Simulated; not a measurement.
# Electronic density of states of square MgCl₂ monolayer

Square MgCl₂ monolayer; a = 3.933 Å in the plane. An LDA calculation by the program (a plane-wave cutoff of 420 eV and 8 × 8 × 1 k-points). The curves are smoothed (Gaussian, σ = 0.13 eV). Zero is the top of the valence band. Much of the empty weight without a curve is what the projection leaves unassigned; the run counts them as Mg 3p, though other empty shells have a part in them.

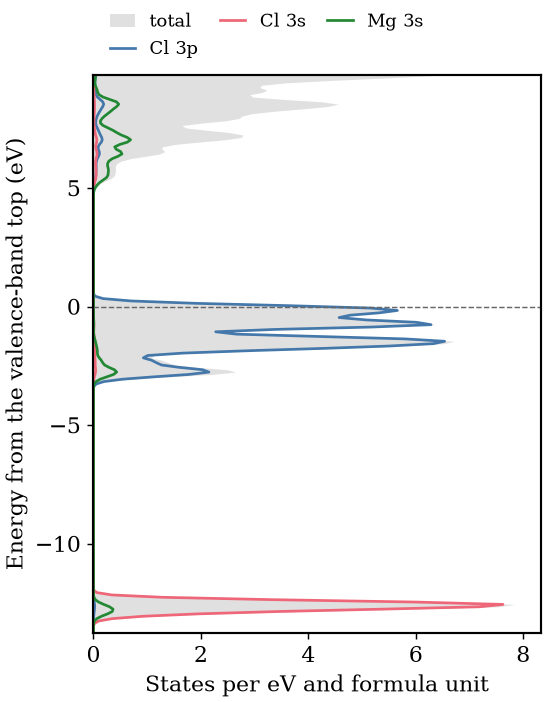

The uppermost 1 eV of the filled states is Cl 3p alone. The gap is 5.2 eV wide. The highest peak of filled states in the plot, at about −12.6 eV, is nearly all Cl 3s (96 %). The filled states in the plot form two groups, 9.1 eV from each other: 12 electrons per formula unit between −3.2 and 0.0 eV (Cl 3p leads) and 4 electrons per formula unit between −13.2 and −12.3 eV (Cl 3s leads).

LDA as a rule gives too small a gap.

Measured cost: 5.2 s on 4 threads of Intel Xeon Platinum 8488C (Sapphire Rapids), shared host (SCF, states at listed k-points, fields at the nuclei and DOS, LDA, MgCl2, 3 atoms, k-mesh 8×8×1, cutoff 420 eV).
